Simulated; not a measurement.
Run report: Sb₂Se₃, field-gradient calculation (part 1 of 2)

Sb₂Se₃ (20 atoms in the cell), computed with DFT, LDA, plane-wave PAW, default files, scalar-relativistic, no spin polarisation.

It belongs to a series of runs on one base structure; here: functional LDA at the relaxed positions. Figures and captions count atoms from 1; the log counts them from 0 in places.

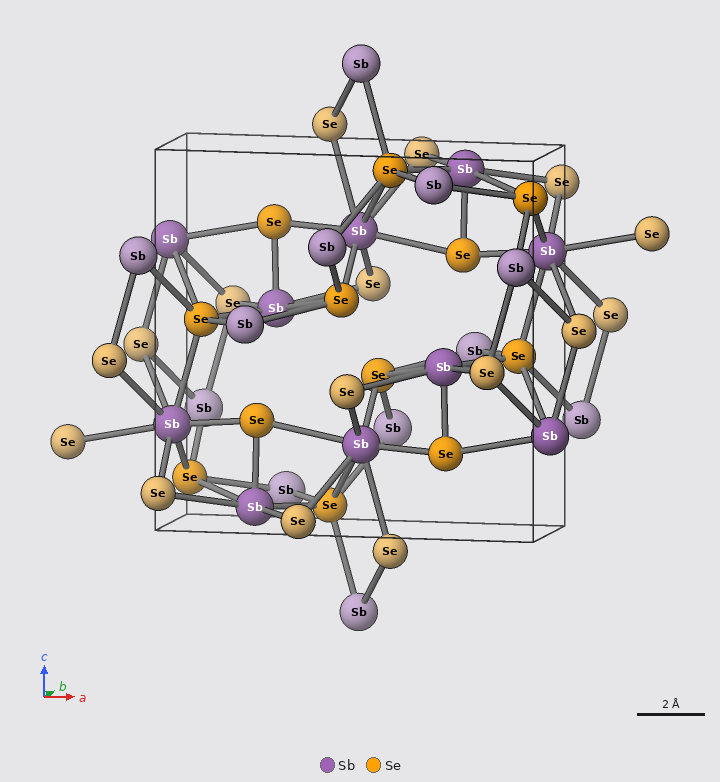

The input geometry (ball-and-stick view of the cell of the calculation, seen slightly off an axis; neighbours outside the cell are drawn fainter). An atom can appear more than once, as a periodic image.

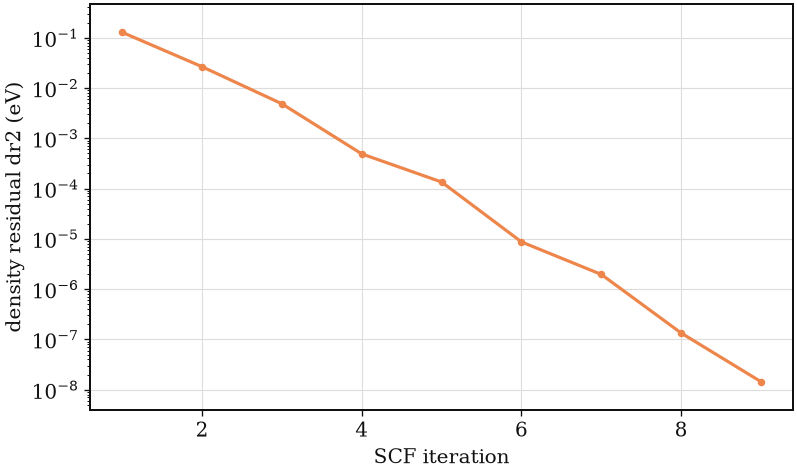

Convergence of the self-consistent field: density residual dr2 against the SCF iteration. The residual falls at every step.

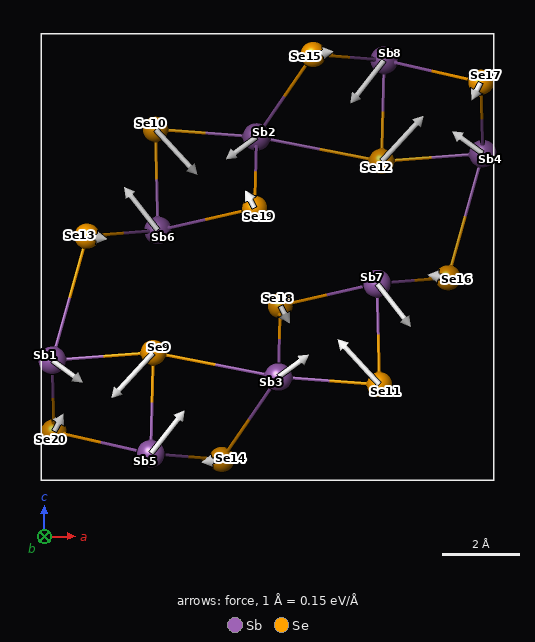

Forces on the atoms as white arrows (ball-and-stick view of the cell of the calculation, along the b axis; atoms are numbered from 1 in the order of the input). The largest act on Se9, Se10, Se11, Se12 (0.25 eV/Å); Sb5, Sb6, Sb7, Sb8 (0.22 eV/Å); Sb1, Sb2, Sb3, Sb4 (0.16 eV/Å); Se13, Se14, Se15, Se16, Se17, Se18 and 2 more (0.09 eV/Å). The geometry is not a stationary point of this energy.

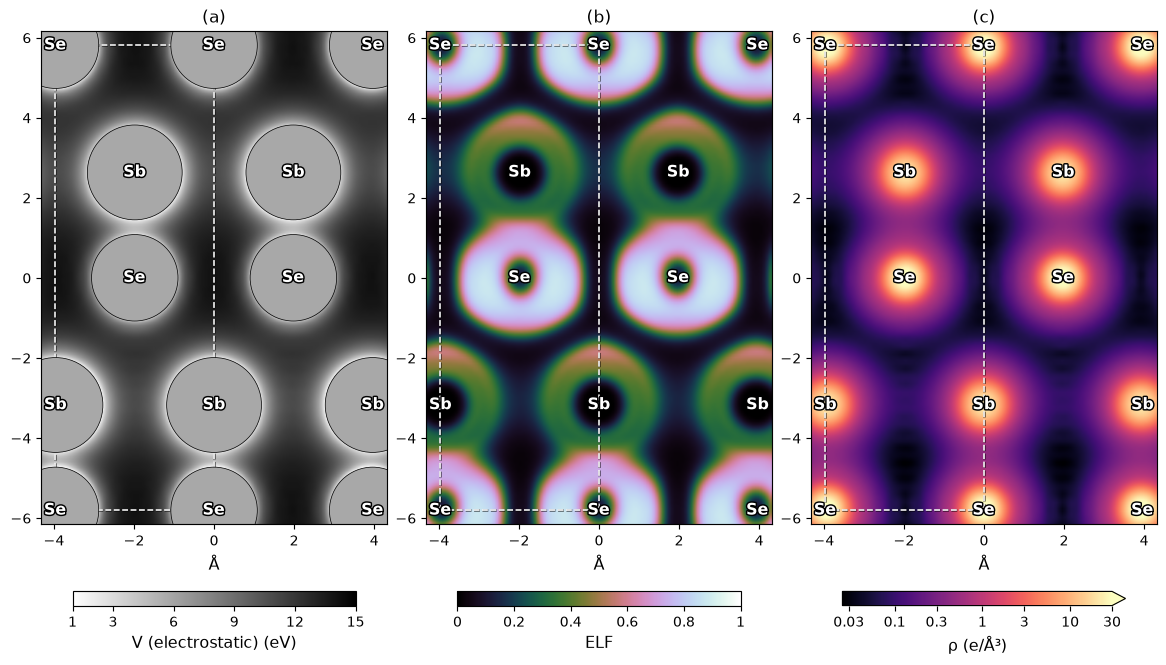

(a) electrostatic potential energy of an electron; (b) ELF; (c) valence electron density on the (100) plane of the conventional cell. Grey discs, where drawn, cover atomic cores. Sb–Se (2.63 Å): the density is about 0.47 e/Å³ at the midpoint; the ELF is about 0.65 at the midpoint. Away from the nuclei the density in this plane falls to 0.03 e/Å³ at its lowest. Outside the cores the potential energy rises away from the atoms and is highest about 2.0 Å from the nearest atoms; outside the discs it spans about 12 eV, and its zero is arbitrary. In a PAW calculation such maps are meaningful between the atoms, not at the nuclei.

The input that produced these results follows, with the program's output.

The input
```yaml
crystal:
  lattice:
    - [11.77, 0.0, 0.0]
    - [0.0, 3.962, 0.0]
    - [0.0, 0.0, 11.62]
  atoms:
    - { symbol: Sb, position: [0.0240359308, 0.25, 0.2687227007] }
    - { symbol: Sb, position: [0.4759640692, 0.75, 0.7687227007] }
    - { symbol: Sb, position: [0.5240359308, 0.25, 0.2312772993] }
    - { symbol: Sb, position: [0.9759640692, 0.75, 0.7312772993] }
    - { symbol: Sb, position: [0.2420854358, 0.25, 0.0593644565] }
    - { symbol: Sb, position: [0.2579145642, 0.75, 0.5593644565] }
    - { symbol: Sb, position: [0.7420854358, 0.25, 0.4406355435] }
    - { symbol: Sb, position: [0.7579145642, 0.75, 0.9406355435] }
    - { symbol: Se, position: [0.2476649415, 0.25, 0.2859055541] }
    - { symbol: Se, position: [0.2523350585, 0.75, 0.7859055541] }
    - { symbol: Se, position: [0.7476649415, 0.25, 0.2140944459] }
    - { symbol: Se, position: [0.7523350585, 0.75, 0.7140944459] }
    - { symbol: Se, position: [0.1010151075, 0.25, 0.5467220504] }
    - { symbol: Se, position: [0.3989848925, 0.75, 1.0467220504] }
    - { symbol: Se, position: [0.6010151075, 0.25, -0.0467220504] }
    - { symbol: Se, position: [0.8989848925, 0.75, 0.4532779496] }
    - { symbol: Se, position: [-0.028307607, 0.25, 0.8912179807] }
    - { symbol: Se, position: [0.528307607, 0.75, 0.3912179807] }
    - { symbol: Se, position: [0.471692393, 0.25, 0.6087820193] }
    - { symbol: Se, position: [1.028307607, 0.75, 0.1087820193] }
kpoints:
  mp_grid: { grid: [3, 8, 3] }
scf:
  occupations: { method: fermi_dirac, width: 0.05 }
hamiltonian:
  xc: lda
  pseudopotentials: { kind: paw }
output:
  forces: true
  stress: true
  populations: true
  efg: { quadrupole_moments_barn: { Sb: -0.543 }, contact_densities: true }
  write_density: true
  write_potential: true
  elf: true
  volumetric_format: npy
```

Command:
```bash
dft run input.yaml --threads 2 --pin off --max-ram 5120MiB --backend cpu --events-out ev --progress --plain --runs-dir out
```

What the program printed
```
Sb: output.efg is read without spin–orbit coupling, which moves field gradients at and beside such atoms by some per cent and up to a factor of two; PAW files take it under magnetization.noncollinear and magnetization.spin_orbit
Engine: dft, x86_64-unknown-linux-gnu
Pseudopotentials: kind: paw
Pseudopotential: Sb, paw, valence charge 15, recommended cutoff 420 eV (normal), Sb.paw
Pseudopotential: Se, paw, valence charge 16, recommended cutoff 420 eV (normal), Se.paw
Functional definition: SPW92
  exchange = slater_x
  correlation = pw_c
Crystal: 20 atoms, lattice volume = 541.872 Å³
Basis set: ecut = 420 eV, 10641 PW (Γ)
Bands: 188, of which v1, the nominal top of the filled ones, is band 156 counted from 1 (155 counted from 0)
Symmetry: 8 space group operations
Space group: Pnma (ITA 62), of the structure as read, at distance tolerance 8.2e-5 Å
k-points: 20 of 72
Non-local potential: Sb, projectors of the file, l = 0: 2, l = 1: 2, l = 2: 2, l = 3: 2
Non-local potential: Se, projectors of the file, l = 0: 2, l = 1: 2, l = 2: 3, l = 3: 1
PAW form: soft (Blöchl's): semilocal exchange-correlation on the pseudo side does not see the compensation charge
PAW frozen core: Sb, regenerated for the run's functional, and the local potential with it (the file was generated under x = pbe(κ = 0.804, μ = 0.2195149727645171), c = pbe(β = 0.06672455060314922))
PAW frozen core: Se, regenerated for the run's functional, and the local potential with it (the file was generated under x = pbe(κ = 0.804, μ = 0.2195149727645171), c = pbe(β = 0.06672455060314922))
PAW one-centre angular grid: Sb, 590 points (default); XC on 64 Gauss nodes
PAW one-centre angular grid: Se, 590 points (default); XC on 64 Gauss nodes
Initial density: superposition of atomic densities (neutral atoms: chi_scale 0, normalization atom), corrected by the library's trained network
Initial wavefunctions: pseudopotential atomic-orbital guess
Functional: x = slater, c = lda
SCF iter   1: F=—  HF=-115288.676306 eV  |F-HF|=—  |Δ(HF+E_count)|=         —  Δρ=5.73e-3  dr2=1.28e-1  ethr=1.77e-3  ⟨swp⟩=6.0  Hψ=13912  notcnv=0  defer=92
preconditioner: auto → Resta (q_TF=auto, 2.488 Å⁻¹)  ε∞=4.4  [insulator: Δε(μ)=0.479 eV  Ē_g=9.193 eV  σ=0.050 eV  W_gap=0.65  n_scr=142 (ndim 8)  ℏωp=16.9 eV  f_vac=0.035  D(μ)=0.47/eV (n_scr^D=0)  ε∞_Penn≈4.4]
SCF iter   2: F=—  HF=-115288.635107 eV  |F-HF|=—  |Δ(HF+E_count)|=   4.12e-2  Δρ=3.08e-3  dr2=2.65e-2  ethr=4.09e-5  ⟨swp⟩=1.6  Hψ=4520  notcnv=0  defer=288
SCF iter   3: F=—  HF=-115288.628042 eV  |F-HF|=—  |Δ(HF+E_count)|=   7.07e-3  Δρ=6.25e-4  dr2=4.85e-3  ethr=8.48e-6  ⟨swp⟩=2.1  Hψ=5251  notcnv=0  defer=288
SCF iter   4: F=—  HF=-115288.626957 eV  |F-HF|=—  |Δ(HF+E_count)|=   1.09e-3  Δρ=2.43e-4  dr2=4.89e-4  ethr=1.56e-6  ⟨swp⟩=2.0  Hψ=6450  notcnv=0  defer=288
SCF iter   5: F=—  HF=-115288.626885 eV  |F-HF|=—  |Δ(HF+E_count)|=   7.18e-5  Δρ=9.67e-5  dr2=1.35e-4  ethr=1.57e-7  ⟨swp⟩=2.0  Hψ=6450  notcnv=0  defer=288
SCF iter   6: F=—  HF=-115288.626862 eV  |F-HF|=—  |Δ(HF+E_count)|=   2.27e-5  Δρ=2.90e-5  dr2=8.69e-6  ethr=4.32e-8  ⟨swp⟩=2.0  Hψ=6290  notcnv=0  defer=288
SCF iter   7: F=—  HF=-115288.626935 eV  |F-HF|=—  |Δ(HF+E_count)|=   7.26e-5  Δρ=1.58e-5  dr2=1.96e-6  ethr=2.79e-9  ⟨swp⟩=2.0  Hψ=6450  notcnv=0  defer=288
SCF iter   8: F=—  HF=-115288.626934 eV  |F-HF|=—  |Δ(HF+E_count)|=   5.24e-7  Δρ=3.88e-6  dr2=1.34e-7  ethr=6.27e-10  ⟨swp⟩=2.0  Hψ=6450  notcnv=0  defer=288
SCF iter   9: F=-115288.626934 eV  HF=-115288.626934 eV  |F-HF|=2.79e-8  |Δ(HF+E_count)|=  1.46e-11  Δρ=1.73e-6  dr2=1.44e-8  ethr=3.21e-11  ⟨swp⟩=14.4  Hψ=29519  notcnv=0
SCF 1 converged in 9 iterations: F = -115288.626934 eV  dr2 = 1.44e-8
  greatest PAW one-centre occupation: 1.000 electrons in one spin orbital (limit 2), on the Se atom at site 14 (counted from 0), in its partial waves of l = 2
SCF converged after 9 iterations
Free energy (F): -115288.626934 eV
Harris-Foulkes:  -115288.626934 eV  (|F-HF|=2.79e-8)
Internal energy: -115288.621573 eV  (E = F + TS)
E sigma→0 (E₀):  -115288.624253 eV
Entropy (-TS):   -0.005362 eV (-0.268 meV/atom)
Fermi energy:    8.386830 eV
--- Per-component energies (eV) ---
  E_band       = -6095.362587
  E_kinetic    = 3084.588827
  E_local      = -42542.164293  (includes V_loc(G=0)·N_el)
  E_nonlocal   = -4141.054270
  E_hartree    = 20423.777448
  E_xc         = -2344.395174
  E_vxc        = -1957.659190  (∫ρ·V_xc dr)
  E_paw        = -57328.042593  (= ΣΔE_a)
  E_vpaw       = -1386.646741  (= ΣTr[D̂ρ^β])
  E_aug_tail   = -0.007290  (compensation charges beyond the density's cutoff)
  E_ewald      = -32472.403163
  E_core_change = 31.078935  (= ΣΔE_core)
  E_smearing   = -0.005362  (= −TS)
  E_closure    = -0.000000  (closes the sum)
  Σ components = -115288.626934   (vs F -115288.626934, Δ=0.00e0)
--- Forces (eV/Å), atoms counted from 1 ---
  atom   1  Sb     0.12614176     0.00000000    -0.09203068
  atom   2  Sb    -0.12614176     0.00000000    -0.09203068
  atom   3  Sb     0.12614176     0.00000000     0.09203068
  atom   4  Sb    -0.12614176     0.00000000     0.09203068
  atom   5  Sb     0.13702994     0.00000000     0.17542814
  atom   6  Sb    -0.13702994     0.00000000     0.17542814
  atom   7  Sb     0.13702994    -0.00000000    -0.17542814
  atom   8  Sb    -0.13702994    -0.00000000    -0.17542814
  atom   9  Se    -0.16917029     0.00000000    -0.18342028
  atom  10  Se     0.16917029    -0.00000000    -0.18342028
  atom  11  Se    -0.16917029     0.00000000     0.18342028
  atom  12  Se     0.16917029     0.00000000     0.18342028
  atom  13  Se     0.08651157    -0.00000000    -0.01307349
  atom  14  Se    -0.08651157     0.00000000    -0.01307349
  atom  15  Se     0.08651157     0.00000000     0.01307349
  atom  16  Se    -0.08651157    -0.00000000     0.01307349
  atom  17  Se    -0.04032143     0.00000000    -0.07724183
  atom  18  Se     0.04032143     0.00000000    -0.07724183
  atom  19  Se    -0.04032143     0.00000000     0.07724183
  atom  20  Se     0.04032143     0.00000000     0.07724183
  max |Σ_I F_I| component: 2.78e-17 eV/Å
--- Stress (GPa, compression-positive) ---
       -1.820374       0.000000       0.000000
        0.000000      -2.423884       0.000000
        0.000000       0.000000      -1.672040
  P = ⅓ Tr σ = -1.9721 GPa (-19.721 kbar)
--- PAW observables at the nuclei: V_zz in 10²¹ V/m², potentials from the cell's mean, atoms counted from 1 ---
  atom   1  Sb V_zz =   -10.288344   η = 0.0951   by run symmetry: allowed   C_q = +135.0827 MHz
            electrostatic potential = -8406.760216 V   contact ρ = 1344827.016334 e/Å³
  atom   2  Sb V_zz =   -10.288344   η = 0.0951   by run symmetry: allowed   C_q = +135.0827 MHz
            electrostatic potential = -8406.760216 V   contact ρ = 1344827.016334 e/Å³
  atom   3  Sb V_zz =   -10.288344   η = 0.0951   by run symmetry: allowed   C_q = +135.0827 MHz
            electrostatic potential = -8406.760216 V   contact ρ = 1344827.016334 e/Å³
  atom   4  Sb V_zz =   -10.288344   η = 0.0951   by run symmetry: allowed   C_q = +135.0827 MHz
            electrostatic potential = -8406.760216 V   contact ρ = 1344827.016334 e/Å³
  atom   5  Sb V_zz =   -14.639816   η = 0.1114   by run symmetry: allowed   C_q = +192.2161 MHz
            electrostatic potential = -8406.792966 V   contact ρ = 1344824.329196 e/Å³
  atom   6  Sb V_zz =   -14.639816   η = 0.1114   by run symmetry: allowed   C_q = +192.2161 MHz
            electrostatic potential = -8406.792966 V   contact ρ = 1344824.329196 e/Å³
  atom   7  Sb V_zz =   -14.639816   η = 0.1114   by run symmetry: allowed   C_q = +192.2161 MHz
            electrostatic potential = -8406.792966 V   contact ρ = 1344824.329196 e/Å³
  atom   8  Sb V_zz =   -14.639816   η = 0.1114   by run symmetry: allowed   C_q = +192.2161 MHz
            electrostatic potential = -8406.792966 V   contact ρ = 1344824.329196 e/Å³
  atom   9  Se V_zz =   -38.981454   η = 0.0536   by run symmetry: allowed
            electrostatic potential = -4711.126268 V   contact ρ = 261637.279622 e/Å³
  atom  10  Se V_zz =   -38.981454   η = 0.0536   by run symmetry: allowed
            electrostatic potential = -4711.126268 V   contact ρ = 261637.279622 e/Å³
  atom  11  Se V_zz =   -38.981454   η = 0.0536   by run symmetry: allowed
            electrostatic potential = -4711.126268 V   contact ρ = 261637.279622 e/Å³
  atom  12  Se V_zz =   -38.981454   η = 0.0536   by run symmetry: allowed
            electrostatic potential = -4711.126268 V   contact ρ = 261637.279622 e/Å³
  atom  13  Se V_zz =   -23.445360   η = 0.1740   by run symmetry: allowed
            electrostatic potential = -4710.775395 V   contact ρ = 261640.671595 e/Å³
  atom  14  Se V_zz =   -23.445360   η = 0.1740   by run symmetry: allowed
            electrostatic potential = -4710.775395 V   contact ρ = 261640.671595 e/Å³
  atom  15  Se V_zz =   -23.445360   η = 0.1740   by run symmetry: allowed
            electrostatic potential = -4710.775395 V   contact ρ = 261640.671595 e/Å³
  atom  16  Se V_zz =   -23.445360   η = 0.1740   by run symmetry: allowed
            electrostatic potential = -4710.775395 V   contact ρ = 261640.671595 e/Å³
  atom  17  Se V_zz =   -23.851865   η = 0.2855   by run symmetry: allowed
            electrostatic potential = -4710.831599 V   contact ρ = 261641.242821 e/Å³
  atom  18  Se V_zz =   -23.851865   η = 0.2855   by run symmetry: allowed
            electrostatic potential = -4710.831599 V   contact ρ = 261641.242821 e/Å³
  atom  19  Se V_zz =   -23.851865   η = 0.2855   by run symmetry: allowed
            electrostatic potential = -4710.831599 V   contact ρ = 261641.242821 e/Å³
  atom  20  Se V_zz =   -23.851865   η = 0.2855   by run symmetry: allowed
            electrostatic potential = -4710.831599 V   contact ρ = 261641.242821 e/Å³
--- Band table (eV; the first three rows and the last of 20) ---
  k-point 0: bands = ["-39.4587", "-39.4587", "-39.4564", "-39.4564", "-39.4556", "-39.4556", "-39.4548", "-39.4548", "-39.3959", "-39.3959", "-39.3935", "-39.3935", "-39.3933", "-39.3933", "-39.3926", "-39.3926", "-39.3670", "-39.3670", "-39.3668", "-39.3668", "-39.3569", "-39.3569", "-39.3566", "-39.3566", "-39.3322", "-39.3322", "-39.3319", "-39.3319", "-39.3055", "-39.3055", "-39.3055", "-39.3055", "-39.2884", "-39.2884", "-39.2882", "-39.2882", "-39.2658", "-39.2658", "-39.2653", "-39.2653",
      "-39.1509", "-39.1509", "-39.1509", "-39.1509", "-39.1464", "-39.1464", "-39.1464", "-39.1464", "-38.9950", "-38.9950", "-38.9950", "-38.9950", "-38.9904", "-38.9904", "-38.9904", "-38.9904", "-38.9442", "-38.9442", "-38.9442", "-38.9442", "-20.9796", "-20.9796", "-20.9795", "-20.9795", "-20.9757", "-20.9756", "-20.9756", "-20.9756", "-20.9634", "-20.9633", "-20.9630", "-20.9628", "-20.9556", "-20.9554", "-20.9551", "-20.9551", "-20.9543", "-20.9542", "-20.9538", "-20.9538",
      "-20.9399", "-20.9398", "-20.9393", "-20.9392", "-20.9390", "-20.9390", "-20.9368", "-20.9367", "-20.9125", "-20.9125", "-20.9123", "-20.9123", "-20.8975", "-20.8974", "-20.8974", "-20.8974", "-20.8895", "-20.8895", "-20.8882", "-20.8880", "-6.1127", "-5.5604", "-5.5366", "-5.5181", "-5.4466", "-5.1102", "-4.8307", "-4.6669", "-4.4320", "-4.0504", "-3.9516", "-3.9025", "-1.0394", "-0.7052", "-0.5556", "-0.5082", "-0.4679", "0.1788", "0.3755", "0.6527",
      "3.2596", "3.4990", "3.5435", "3.9574", "4.6133", "4.7642", "4.8809", "4.9566", "4.9709", "5.0314", "5.2845", "5.3321", "5.3645", "5.4204", "5.6646", "5.8793", "5.9202", "5.9826", "6.2415", "6.2967", "6.3578", "6.3918", "6.3975", "6.7670", "7.0897", "7.1918", "7.4881", "7.5956", "7.7775", "7.9488", "8.0075", "8.0541", "8.0556", "8.0814", "8.1162", "8.1975", "8.3395", "8.8953", "9.1748", "9.3667",
      "9.4118", "9.5418", "9.8741", "10.1671", "10.1872", "10.4486", "10.4931", "10.5467", "10.6248", "10.8727", "10.8810", "11.0137", "11.0834", "11.3695", "11.8006", "11.9329", "12.1132", "12.2301", "12.4604", "12.8207", "13.4951", "13.6296", "13.7482", "14.0584", "14.2708", "14.6255", "14.7012", "14.9470"]
```

Timing: the run behind this (20 atoms in its input) needed 3.2 min of wall time on 2 threads of Intel Xeon at 2.5 GHz (Skylake/Cascade Lake), with a peak memory of 2.1 GiB. The host was shared with other jobs. The program was a development build.
